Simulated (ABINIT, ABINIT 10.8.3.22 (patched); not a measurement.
**How slowly RPA converges: KF (Pm-3m)**

How does the RPA correlation energy of KF (Pm-3m) approach its basis limit?

Calculated with ABINIT 10.8.3.22 (patched build); LDA and many-body steps on it, plane waves.

### 1. The structure

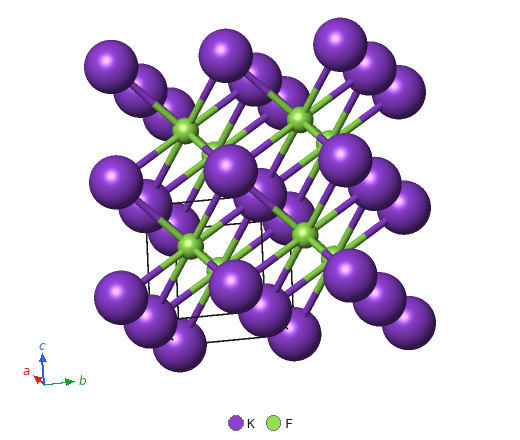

Start, viewed from a free direction; potassium purple, fluorine green. 2×2×2 cells are drawn. Some periodic images of atoms are drawn too.

Structure file:

```cif
data_structure
_symmetry_space_group_name_H-M 'P 1'
_symmetry_Int_Tables_number 1
_cell_length_a 3.2590
_cell_length_b 3.2590
_cell_length_c 3.2590
_cell_angle_alpha 90.000
_cell_angle_beta 90.000
_cell_angle_gamma 90.000
_cell_volume 34.61
loop_
_atom_site_label
_atom_site_type_symbol
_atom_site_fract_x
_atom_site_fract_y
_atom_site_fract_z
_atom_site_occupancy
K1 K 0.00000 0.00000 0.00000 1
F2 F 0.50000 0.50000 0.50000 1
```

The cell and positions are those that the Materials Project relaxed with its own functionals (PBE, PBE+U or r2SCAN), kept fixed. This is not the form that KF usually takes at ambient conditions.

### 2. Empty states on the mesh, 4×4×4 mesh, 166 bands

This step: ABINIT 10.8.3.22 (patched build); DFT, LDA, plane waves, norm-conserving pseudopotentials.

The sums over transitions need many empty states on a uniform mesh; this step solves for them.

The input, run.abi:

```
acell 3*1.0 Angstrom
rprim 
  3.258955000000 0.000000000000 0.000000000000
  0.000000000000 3.258955000000 0.000000000000
  0.000000000000 0.000000000000 3.258955000000
ntypat 2
znucl 19 9
natom 2
typat 1 2
xred 
  0.000000000000 0.000000000000 0.000000000000
  0.500000000000 0.500000000000 0.500000000000
pp_dirpath "pseudos"
pseudos "K.upf, F.upf"
ecut 36
ngkpt 4 4 4
nshiftk 1
shiftk 0 0 0
kptopt 1
chksymbreak 0
iscf -2
irdden 1
istwfk *1
nband 166
nbdbuf 14
tolwfr 1e-09
nstep 60
prtvol 0
indata_prefix "in"
outdata_prefix "out"
tmpdata_prefix "tmp"
```

Command:

```bash
$ abinit run.abi > log
```

Numbers of over 12 decimals in the logs are rounded to 6 here.

Output:

```text
.Version 10.8.3.22 of ABINIT. v10.8.2 released Aug 2026.

 Symmetries : space group Pm -3 m (#221); Bravais cP (primitive cubic)
[... echo of the input left out ...]
== DATASET  1 ==================================================================
-   mpi_nproc: 1, omp_nthreads: -1 (-1 if OMP is not activated)

--- !DatasetInfo
iteration_state: {dtset: 1, }
dimensions: {natom: 2, nkpt: 10, mband: 166, nsppol: 1, nspinor: 1, nspden: 1, mpw: 2469, }
cutoff_energies: {ecut:  36.0, pawecutdg:  -1.0, }
electrons: {nelect:   1.60000000E+01, charge:   0.00000000E+00, occopt:   1.00000000E+00, tsmear:   1.00000000E-02, }

 Real(R)+Recip(G) space primitive vectors, cartesian coordinates (Bohr,Bohr^-1):
 R(1)=  6.1585324  0.0000000  0.0000000  G(1)=  0.1623763  0.0000000  0.0000000
 R(2)=  0.0000000  6.1585324  0.0000000  G(2)=  0.0000000  0.1623763  0.0000000
 R(3)=  0.0000000  0.0000000  6.1585324  G(3)=  0.0000000  0.0000000  0.1623763
 Unit cell volume ucvol=  2.3357787E+02 bohr^3
 Angles (23,13,12)=  9.00000000E+01  9.00000000E+01  9.00000000E+01 degrees

 getcut: wavevector=  0.0000  0.0000  0.0000  ngfft=  36  36  36
         ecut(hartree)=     36.000   => boxcut(ratio)=   2.16426

--- Pseudopotential description ------------------------------------------------
- K Generated using ONCVPSP code by D. R. Hamann
- 19.00000   9.00000  180309                  znucl, zion, pspdat
12 -1012 2 -1 2170                            pspcod,pspxc,lmax,lloc,mmax
     nproj     2     2     2
  pspatm : epsatm=    8.21740868
         --- l  ekb(1:nproj) -->
             0   10.940065    0.829722
             1    4.437415    0.568178
             2   -3.386874   -1.066382
 pspatm: atomic psp has been read  and splines computed

- F Generated using ONCVPSP code by D. R. Hamann
-  9.00000   7.00000  201202                  znucl, zion, pspdat
12 -1012 2 -1 824                             pspcod,pspxc,lmax,lloc,mmax
     nproj     2     2     1
  pspatm : epsatm=    4.94580260
         --- l  ekb(1:nproj) -->
[...]
2   -2.364936
 pspatm: atomic psp has been read  and splines computed

--------------------------------------------------------------------------------

================================================================================
 prteigrs : about to open file out_EIG
 Non-SCF case, kpt    1 (  0.00000  0.00000  0.00000), residuals and eigenvalues=
  6.45E-11  9.58E-10  5.48E-11  4.42E-11  2.17E-10  1.19E-10  1.54E-10  1.14E-10
  9.93E-10  3.97E-10  5.13E-10  7.51E-11  5.52E-11  7.76E-11  5.99E-11  1.35E-10
  9.34E-10  7.42E-11  6.39E-10  7.55E-11  2.92E-10  5.18E-10  6.39E-10  1.15E-10
[...]
3.24E-04  5.26E-05  3.85E-04  1.46E-03  6.20E-04  4.18E-04
 -9.4696E-01 -6.4940E-01 -3.2977E-01 -3.2977E-01 -3.2977E-01  2.6363E-02
  2.6363E-02  2.6363E-02  2.4640E-01  3.2642E-01  3.2642E-01  5.3178E-01
[...]
5.4276E+00  5.4278E+00  5.4291E+00  5.4292E+00  5.4294E+00  5.4662E+00
  5.4670E+00  5.4689E+00  5.4795E+00  5.4982E+00
 prteigrs : prtvol=0 or 1, do not print more k-points.

--- !ResultsGS
iteration_state: {dtset: 1, }
comment   : Summary of ground state results
lattice_vectors:
- [  6.1585324,   0.0000000,   0.0000000, ]
- [  0.0000000,   6.1585324,   0.0000000, ]
- [  0.0000000,   0.0000000,   6.1585324, ]
lattice_lengths: [   6.15853,    6.15853,    6.15853, ]
lattice_angles: [ 90.000,  90.000,  90.000, ] # degrees, (23, 13, 12)
lattice_volume:   2.3357787E+02
convergence: {deltae:  0.000E+00, res2:  0.000E+00, residm:  9.978E-10, diffor:  0.000E+00, }
etotal    :  -5.46080978E+01
entropy   :   0.00000000E+00
fermie    :   2.82244235E-02
cartesian_stress_tensor: null
pressure_GPa: null
xred      :
- [  0.0000E+00,   0.0000E+00,   0.0000E+00,  K]
- [  5.0000E-01,   5.0000E-01,   5.0000E-01,  F]
cartesian_forces: null
force_length_stats: {min: null, max: null, mean: null, }

 Integrated electronic density in atomic spheres:
 ------------------------------------------------
 Atom  Sphere_radius  Integrated_density
[...]
================================================================================

 ----iterations are completed or convergence reached----

 Mean square residual over all n,k,spin=   32.228E-11; max=  99.782E-11
 reduced coordinates (array xred) for    2 atoms
       0.000000000000      0.000000000000      0.000000000000
       0.500000000000      0.500000000000      0.500000000000

 cartesian coordinates (angstrom) at end:
    1      0.000000     0.000000     0.000000
    2      1.629477     1.629477     1.629477
 length scales=  1.889726125908  1.889726125908  1.889726125908 bohr
              =  1.000000000000  1.000000000000  1.000000000000 angstroms
 prteigrs : about to open file out_EIG
 Eigenvalues (hartree) for nkpt=  10  k points:
 kpt#   1, nband=166, wtk=  0.01563, kpt=  0.0000  0.0000  0.0000 (reduced coord)
[...]
5.12642    5.12642    5.12905    5.12905    5.12905    5.13475    5.14361    5.14361
   5.22689    5.22689    5.22689    5.42762    5.42764    5.42779    5.42911    5.42916
   5.42941    5.46624    5.46701    5.46887    5.47955    5.49824
 prteigrs : prtvol=0 or 1, do not print more k-points.

== END DATASET(S) ==============================================================
================================================================================

 -outvars: echo values of variables after computation  --------
            nband         166
             nkpt          10
          spgroup         221
 [... the other variables as echoed above ...]

 Calculation completed.
```

Wall time 1.7 min (1 MPI rank of Intel Xeon Platinum 8375C at 2.90GHz (Ice Lake), shared host); peak memory 0.12 GiB.

This step gave:

* gap: 5.937 eV
* k of the valence top: 0.5, 0.5, 0
* k of the conduction bottom: 0, 0, 0
* least direct gap: 5.988 eV
* k points computed: 10
* lowest point of the top converged band, above the valence top: 139.1969 eV

On this mesh the gap is 5.937 eV.

The density comes from a self-consistent run that is not shown.

### 3. RPA energy: 4×4×4 mesh, 31 bands, screening to 54.4 eV

The RPA dielectric matrix is built and inverted for each q.

This step: RPA screening on LDA, plane waves, norm-conserving pseudopotentials.

run.abi: that of step 2 with these lines changed.

```diff
@@ -20,10 +20,15 @@
 chksymbreak 0
-iscf -2
-irdden 1
 istwfk *1
-nband 166
-nbdbuf 14
-tolwfr 1e-09
-nstep 60
-prtvol 0
+occopt 1
+irdwfk 1
+optdriver 3
+nband 31
+ecuteps 2
+inclvkb 2
+awtr 1
+symchi 1
+gwcalctyp 1
+nfreqre 0
+nfreqim 8
+gwrpacorr 1
 indata_prefix "in"
```

Command:

```bash
$ abinit run.abi > log
```

Output:

```text
.Version 10.8.3.22 of ABINIT. v10.8.2 released Aug 2026.

 Symmetries : space group Pm -3 m (#221); Bravais cP (primitive cubic)
[... echo of the input left out ...]
== DATASET  1 ==================================================================
-   mpi_nproc: 1, omp_nthreads: -1 (-1 if OMP is not activated)

--- !DatasetInfo
iteration_state: {dtset: 1, }
dimensions: {natom: 2, nkpt: 10, mband: 31, nsppol: 1, nspinor: 1, nspden: 1, mpw: 2469, }
cutoff_energies: {ecut:  36.0, pawecutdg:  -1.0, }
electrons: {nelect:   1.60000000E+01, charge:   0.00000000E+00, occopt:   1.00000000E+00, tsmear:   1.00000000E-02, }

 SCREENING: Calculation of the susceptibility and dielectric matrices

 Based on a program developped by R.W. Godby, V. Olevano, G. Onida, and L. Reining.
 Incorporated in ABINIT by V. Olevano, G.-M. Rignanese, and M. Torrent.
.Using double precision arithmetic ; gwpc =  8

[... cell and pseudopotentials left out ...]
--------------------------------------------------------------------------------

 ==== K-mesh for the wavefunctions ====
 Number of points in the irreducible wedge :    10
[... list of points left out ...]
 Together with 48 symmetry operations and time-reversal symmetry
 yields    64 points in the full Brillouin Zone.

 ==== Q-mesh for the screening function ====
 Number of points in the irreducible wedge :    10
[... list of points left out ...]
 Together with 48 symmetry operations and time-reversal symmetry
 yields    64 points in the full Brillouin Zone.

 setmesh: FFT mesh size selected  =    24x   24x   24
          total number of points  =        13824

 vcoul_init : cutoff-mode = AUXILIARY_FUNCTION
 q-points for optical limit:   1
     1)      0.000010    0.000020    0.000030

- screening: taking advantage of time-reversal symmetry
- Maximum band index for partially occupied states nbvw = 8
- Remaining bands to be divided among processors   nbcw = 23
- Number of bands treated by each node ~23

 Number of electrons calculated from density =   16.0000; Expected =   16.0000
 average of density, n =  0.068500
 r_s =    1.5161
 omega_plasma =   25.2464 [eV]

 calculating chi0 at frequencies [eV] :
  1    0.000000E+00    0.000000E+00
  2    0.000000E+00    1.343289E+03
  3    0.000000E+00    2.404413E+02
[...]
8    0.000000E+00    3.079585E+00
  9    0.000000E+00    5.512287E-01

--------------------------------------------------------------------------------
  q-point number  1        q = ( 0.000000, 0.000000, 0.000000) [r.l.u.]
--------------------------------------------------------------------------------
[... chi0 elements left out ...]
  [... further frequencies ...]

 For q-point:  0.000010 0.000020 0.000030
  dielectric constant =   2.1077
  dielectric constant without local fields =   2.2872

  Average fulfillment of the sum rule on Im[epsilon] for q-point    1 :     39.16  [%]
[... wings left out ...]
  q-point number  2        q = ( 0.250000, 0.000000, 0.000000) [r.l.u.]
--------------------------------------------------------------------------------
[... chi0 elements left out ...]
  [... further frequencies ...]

  Average fulfillment of the sum rule on Im[epsilon] for q-point    2 :     55.66  [%]

 [... 8 further q-points ...]
```

Run time: 8.8 s. Hardware: 1 MPI rank; peak memory 0.15 GiB.

Numbers from this step:

```
ε∞ with local fields, on this mesh, along the program's q direction : 2.108
the same without local fields                                       : 2.287
plasma frequency                                                    : 25.25 eV
plane waves in the screening matrix                                 : 27
RPA correlation energy                                              : -5.637 eV
```

Local fields lower ε∞ by 8 %. On a Γ-centred mesh this coarse the value itself is usually too large, while a short band sum pulls it down.

### 4. RPA energy: 4×4×4 mesh, 59 bands, screening to 89.8 eV

run.abi: that of step 3 with these lines changed.

```diff
@@ -24,4 +24,4 @@
 optdriver 3
-nband 31
-ecuteps 2
+nband 59
+ecuteps 3.3
 inclvkb 2
```

Command:

```bash
$ abinit run.abi > log
```

Output:

```text
.Version 10.8.3.22 of ABINIT. v10.8.2 released Aug 2026.

 Symmetries : space group Pm -3 m (#221); Bravais cP (primitive cubic)
[... echo of the input left out ...]
== DATASET  1 ==================================================================
-   mpi_nproc: 1, omp_nthreads: -1 (-1 if OMP is not activated)

--- !DatasetInfo
iteration_state: {dtset: 1, }
dimensions: {natom: 2, nkpt: 10, mband: 59, nsppol: 1, nspinor: 1, nspden: 1, mpw: 2469, }
cutoff_energies: {ecut:  36.0, pawecutdg:  -1.0, }
electrons: {nelect:   1.60000000E+01, charge:   0.00000000E+00, occopt:   1.00000000E+00, tsmear:   1.00000000E-02, }

 SCREENING: Calculation of the susceptibility and dielectric matrices

 Based on a program developped by R.W. Godby, V. Olevano, G. Onida, and L. Reining.
 Incorporated in ABINIT by V. Olevano, G.-M. Rignanese, and M. Torrent.
.Using double precision arithmetic ; gwpc =  8

[... cell and pseudopotentials left out ...]
--------------------------------------------------------------------------------

 ==== K-mesh for the wavefunctions ====
 Number of points in the irreducible wedge :    10
[...]
- Number of bands treated by each node ~51

 Number of electrons calculated from density =   16.0000; Expected =   16.0000
 average of density, n =  0.068500
 r_s =    1.5161
 omega_plasma =   25.2464 [eV]

 calculating chi0 at frequencies [eV] :
  1    0.000000E+00    0.000000E+00
  2    0.000000E+00    1.343289E+03
  3    0.000000E+00    2.404413E+02
[...]
8    0.000000E+00    3.079585E+00
  9    0.000000E+00    5.512287E-01

--------------------------------------------------------------------------------
  q-point number  1        q = ( 0.000000, 0.000000, 0.000000) [r.l.u.]
--------------------------------------------------------------------------------
[... chi0 elements left out ...]
  [... further frequencies ...]

 For q-point:  0.000010 0.000020 0.000030
  dielectric constant =   2.1081
  dielectric constant without local fields =   2.3130

  Average fulfillment of the sum rule on Im[epsilon] for q-point    1 :     56.22  [%]
[... wings left out ...]
  q-point number  2        q = ( 0.250000, 0.000000, 0.000000) [r.l.u.]
--------------------------------------------------------------------------------
[... chi0 elements left out ...]
  [... further frequencies ...]

  Average fulfillment of the sum rule on Im[epsilon] for q-point    2 :     68.64  [%]

 [... 8 further q-points ...]
```

Elapsed: 23 s, on 1 MPI rank; peak memory 0.22 GiB.

This step gave:

- ε∞ with local fields, on this mesh, along the program's q direction: 2.108
- the same without local fields: 2.313
- plasma frequency: 25.25 eV
- plane waves in the screening matrix: 81
- RPA correlation energy: -11.47 eV

[end of part 1 of 2]

[Paths, hosts, dates, memory and timing lines, banners, echoed tables and standing remarks are left out of the program output.]

[Logs are printed without paths, hosts, clocks, repeated set-up lines and the standing remarks that a program may print on its own settings, such as how far it seeks lower states.]

[Runs of the session that timed out or met a known fault of the program may be left out.]

[Hosts, paths, dates, database ids (printed as entryN), source tags and the programs' standing remarks are cut or masked in the printed files.]

[G0W0 gaps are taken among the corrected bands and points alone; a level outside them can change the order at an edge.]

[Where the unnamed code stands beside ABINIT at settings called matched, ABINIT's density can come from a denser mesh and the files from another edition; pairs whose starting gaps differed by over 0.03 eV were left out, so agreement reads better than it is.]
